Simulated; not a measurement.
## BBr$_{3}$: single-point calculation

The run: single-point calculation of BBr$_{3}$ (P6₃/m, 8 atoms in the cell). Method and program: DFT PBE+D3(BJ), scalar-relativistic, plane waves, PAW, no spin polarisation.

The structure derives from an entry of the Crystallography Open Database. Figures and captions count atoms from 1; the log counts them from 0 in places.

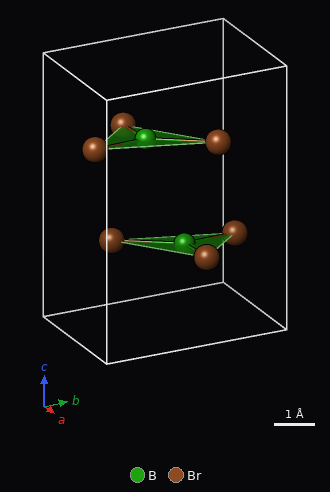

Fig. 1: The structure (polyhedral view of the cell of the calculation, seen slightly off an axis; polyhedra are completed across the faces of the cell).

Key numbers

- outcome: converged
- space group (tolerance 0.01 Å): P6₃/m (176)
- electrons treated: 48
- free energy: −17016.2974 eV
- Fermi energy: 2.575 eV
- gap on the k-point mesh: 3.60 eV
- pressure: 0.47 GPa
- largest force (length of the vector): 0.154 eV/Å
- hardware: 2 threads of Arm Neoverse V2, 24 GiB of memory available, shared host
- wall time: 1.7 s (CPU time 3.2 s)
- peak memory: 0.46 GiB

Input file
```yaml
crystal:
  lattice:
    - [6.4304, 0.0, 0.0]
    - [-3.2152, 5.5688897565, 0.0]
    - [0.0, 0.0, 6.8466]
  atoms:
    - { symbol: B, position: [0.3333333333, 0.6666666667, 0.25] }
    - { symbol: B, position: [0.6666666667, 0.3333333333, 0.75] }
    - { symbol: Br, position: [0.04715, 0.36314, 0.25] }
    - { symbol: Br, position: [0.68401, 0.04715, 0.75] }
    - { symbol: Br, position: [0.63686, 0.68401, 0.25] }
    - { symbol: Br, position: [0.95285, 0.63686, 0.75] }
    - { symbol: Br, position: [0.31599, 0.95285, 0.25] }
    - { symbol: Br, position: [0.36314, 0.31599, 0.75] }
basis:
  ecutwfc: 420
kpoints:
  mp_grid: { grid: [3, 3, 4] }
hamiltonian:
  xc: pbe
  dispersion: d3bj
scf:
  occupations: { method: gaussian, width: 0.1 }
output:
  forces: true
  stress: true
  eigenvalues: true
```

Launch command:
```bash
dft run input.yaml --threads 2 --pin off --max-ram 5120MiB --backend cpu --events-out ev --progress --plain --runs-dir out
```

Output
```
Engine: dft, aarch64-unknown-linux-gnu
Pseudopotentials: kind: paw
Pseudopotential: B, paw, valence charge 3, recommended cutoff 420 eV (normal), B.paw
Pseudopotential: Br, paw, valence charge 7, recommended cutoff 420 eV (normal), Br.paw
Functional definition: PBE
  parameter kappa = 0.804
  parameter beta = 0.06672455060314922
  exchange = pbe_x(kappa = kappa, mu = beta*pi^2/3)
  correlation = pbe_c(beta = beta)
Crystal: 8 atoms, lattice volume = 245.178 Å³
Basis set: ecut = 420 eV, 4799 PW (Γ), exchange–correlation on 90×90×96 points (8 copies of the dense FFT grid, shifted against one another)
Bands: 32, of which v1, the nominal top of the filled ones, is band 24 counted from 1 (23 counted from 0)
Symmetry: 12 space group operations
Space group: P63/m (ITA 176), of the structure as read, at distance tolerance 6.3e-5 Å
k-points: 9 of 36
Non-local potential: B, projectors of the file, l = 0: 2, l = 1: 2, l = 2: 1
Non-local potential: Br, projectors of the file, l = 0: 2, l = 1: 2, l = 2: 2
PAW form: soft (Blöchl's): semilocal exchange-correlation on the pseudo side does not see the compensation charge
PAW one-centre angular grid: B, 110 points (default); XC on 64 Gauss nodes
PAW one-centre angular grid: Br, 110 points (default); XC on 64 Gauss nodes
Initial density: superposition of atomic densities (neutral atoms: chi_scale 0, normalization atom), corrected by the library's trained network
Initial wavefunctions: pseudopotential atomic-orbital guess
Functional: x = pbe(κ = 0.804, μ = 0.2195149727645171), c = pbe(β = 0.06672455060314922)
SCF iter   1: F=—  HF=-17016.295900 eV  |F-HF|=—  |Δ(HF+E_count)|=         —  Δρ=8.56e-4  dr2=1.10e-3  ethr=1.77e-3  ⟨swp⟩=9.7  Hψ=1762  notcnv=0
preconditioner: auto → Resta (q_TF=auto, 2.079 Å⁻¹)  ε∞=3.1  [insulator: Δε(μ)=3.595 eV  Ē_g=11.272 eV  σ=0.100 eV  W_gap=1.00  n_scr=28 (ndim 8)  ℏωp=16.4 eV  f_vac=0.022  D(μ)=0.00/eV (n_scr^D=0)  ε∞_Penn≈3.1]
SCF iter   2: F=—  HF=-17016.297146 eV  |F-HF|=—  |Δ(HF+E_count)|=   1.25e-3  Δρ=5.00e-4  dr2=6.93e-4  ethr=2.29e-6  ⟨swp⟩=3.2  Hψ=716  notcnv=0
SCF iter   3: F=—  HF=-17016.297258 eV  |F-HF|=—  |Δ(HF+E_count)|=   1.12e-4  Δρ=2.77e-4  dr2=1.03e-4  ethr=1.44e-6  ⟨swp⟩=2.7  Hψ=401  notcnv=0
automatic band count: iteration 3 solves 30 bands in place of 32: the levels show a gap, and the empty bands left out lie too high to hold charge; the band table lists the bands solved (type scf.n_extra_bands for more)
SCF iter   4: F=—  HF=-17016.297397 eV  |F-HF|=—  |Δ(HF+E_count)|=   1.39e-4  Δρ=6.89e-5  dr2=2.90e-5  ethr=2.14e-7  ⟨swp⟩=2.0  Hψ=470  notcnv=0
SCF iter   5: F=—  HF=-17016.297354 eV  |F-HF|=—  |Δ(HF+E_count)|=   4.32e-5  Δρ=2.54e-5  dr2=3.52e-6  ethr=6.04e-8  ⟨swp⟩=3.0  Hψ=448  notcnv=0
SCF iter   6: F=-17016.297353 eV  HF=-17016.297353 eV  |F-HF|=2.53e-8  |Δ(HF+E_count)|=   4.61e-7  Δρ=4.06e-6  dr2=8.20e-8  ethr=2.08e-10  ⟨swp⟩=9.4  Hψ=1733  notcnv=0
SCF 1 converged in 6 iterations: F = -17016.297353 eV  dr2 = 8.20e-8
  greatest PAW one-centre occupation: 0.918 electrons in one spin orbital (limit 2), on the Br atom at site 7 (counted from 0), in its partial waves of l = 0
```

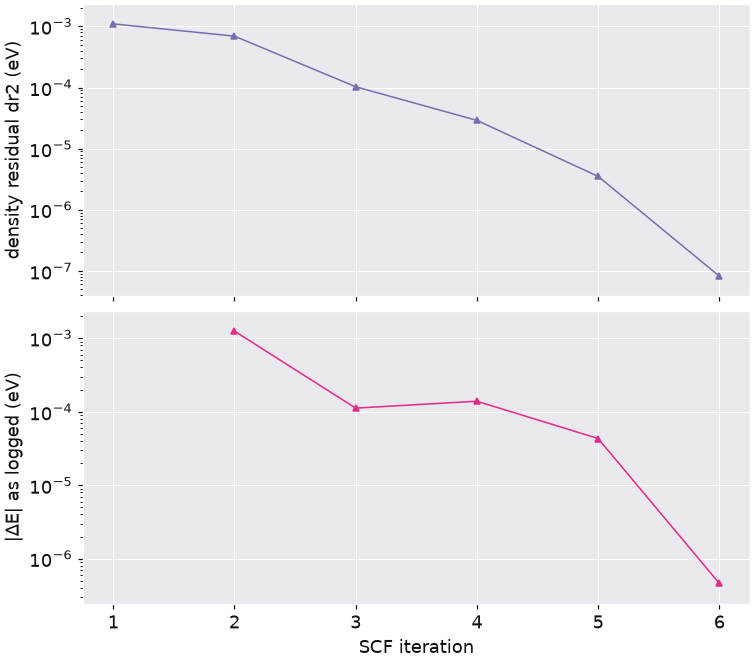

Fig. 2: Convergence of the self-consistent field: density residual dr2 and size of the energy change against the SCF iteration. The residual falls at every step.

```
SCF converged after 6 iterations
Free energy (F): -17016.297353 eV
Harris-Foulkes:  -17016.297353 eV  (|F-HF|=2.53e-8)
Internal energy: -17016.297353 eV  (E = F + TS)
E sigma→0 (E₀):  -17016.297353 eV
Fermi energy:    2.574633 eV
--- Per-component energies (eV) ---
  E_band       = -212.566790
  E_kinetic    = 887.543071
  E_local      = -1715.097318  (includes V_loc(G=0)·N_el)
  E_nonlocal   = 447.859720
  E_hartree    = 466.070876
  E_xc         = -1645.143894
  E_vxc        = -689.433689  (∫ρ·V_xc dr)
  E_paw        = -13637.779652  (= ΣΔE_a)
  E_vpaw       = -75.583291  (= ΣTr[D̂ρ^β])
  E_aug_tail   = -0.000005  (compensation charges beyond the density's cutoff)
  E_ewald      = -1818.353396
  E_disp       = -1.396756  (pairwise vdW)
  E_smearing   = -0.000000  (= −TS)
  E_closure    = 0.000000  (closes the sum)
  Σ components = -17016.297353   (vs F -17016.297353, Δ=0.00e0)
--- Forces (eV/Å), atoms counted from 1 ---
  atom   1  B     -0.00000000     0.00000000     0.00000000
  atom   2  B      0.00000000    -0.00000000    -0.00000000
  atom   3  Br    -0.07070375    -0.13677176    -0.00000000
  atom   4  Br     0.08309594    -0.12961712    -0.00000000
  atom   5  Br     0.15379969     0.00715463    -0.00000000
  atom   6  Br     0.07070375     0.13677176     0.00000000
  atom   7  Br    -0.08309594     0.12961712     0.00000000
  atom   8  Br    -0.15379969    -0.00715463     0.00000000
  max |Σ_I F_I| component: 5.55e-17 eV/Å
--- Stress (GPa, compression-positive) ---
        0.679920       0.000001      -0.000000
       -0.000001       0.679920       0.000000
       -0.000000       0.000000       0.053503
  P = ⅓ Tr σ = 0.4711 GPa (4.711 kbar)
--- Band table (eV; the first three rows and the last of 9) ---
  k-point 0: bands = ["-14.1287", "-13.9090", "-12.9287", "-12.9287", "-12.9074", "-12.9074", "-5.3727", "-5.3021", "-3.0781", "-3.0781", "-2.9830", "-2.9830", "-2.5782", "-0.9717", "-0.2038", "-0.2038", "-0.1740", "-0.0940", "-0.0940", "0.0461", "0.1331", "0.1331", "0.3278", "0.3278", "4.3996", "4.5524", "5.8017", "6.9073", "8.0680", "8.0680"]
  k-point 1: bands = ["-14.0977", "-13.9425", "-12.9254", "-12.9254", "-12.9103", "-12.9103", "-5.3653", "-5.3145", "-3.0804", "-3.0804", "-3.0138", "-3.0138", "-2.3713", "-1.2563", "-0.2034", "-0.2034", "-0.1500", "-0.1500", "-0.1331", "0.0048", "0.2499", "0.2499", "0.3626", "0.3626", "4.3727", "4.5395", "6.1603", "6.8600", "8.1389", "8.1389"]
  k-point 2: bands = ["-14.0213", "-14.0213", "-12.9177", "-12.9177", "-12.9177", "-12.9177", "-5.3424", "-5.3424", "-3.0634", "-3.0634", "-3.0634", "-3.0634", "-1.8456", "-1.8456", "-0.1930", "-0.1930", "-0.1930", "-0.1930", "-0.0715", "-0.0715", "0.3709", "0.3709", "0.3709", "0.3709", "4.4534", "4.4534", "6.6489", "6.6489", "8.2618", "8.2618"]
  k-point 8: bands = ["-13.9135", "-13.9135", "-13.0219", "-13.0219", "-12.9774", "-12.9774", "-5.1110", "-5.1110", "-2.9967", "-2.9967", "-2.8915", "-2.8915", "-1.7212", "-1.7212", "-0.7394", "-0.7394", "-0.3627", "-0.3627", "-0.2572", "-0.2572", "0.0211", "0.0211", "0.7626", "0.7626", "4.6959", "4.6959", "6.3800", "6.3800", "8.0024", "8.0024"]
```

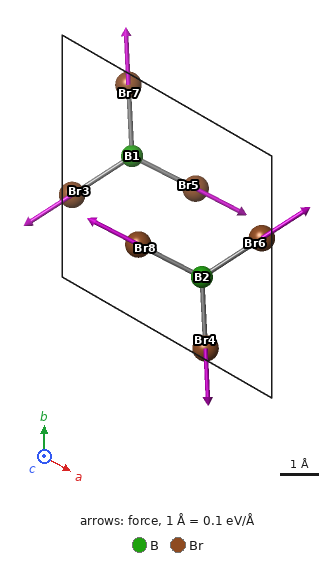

Fig. 3: Forces on the atoms as pink arrows (ball-and-stick view of the cell of the calculation, along the c axis; atoms are numbered from 1 in the order of the input). The largest act on all 6 Br atoms (0.15 eV/Å). The geometry is not a stationary point of this energy.

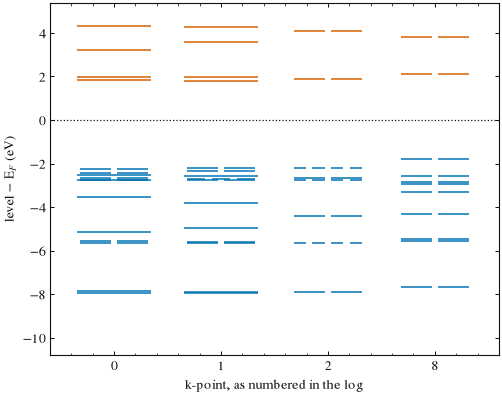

Fig. 4: Kohn–Sham levels near the Fermi level (dotted) at the few k-points that the log prints; levels within 0.02 eV of each other stand side by side. Among these points the highest filled and lowest empty levels are 3.61 eV apart, which is the gap on the mesh.
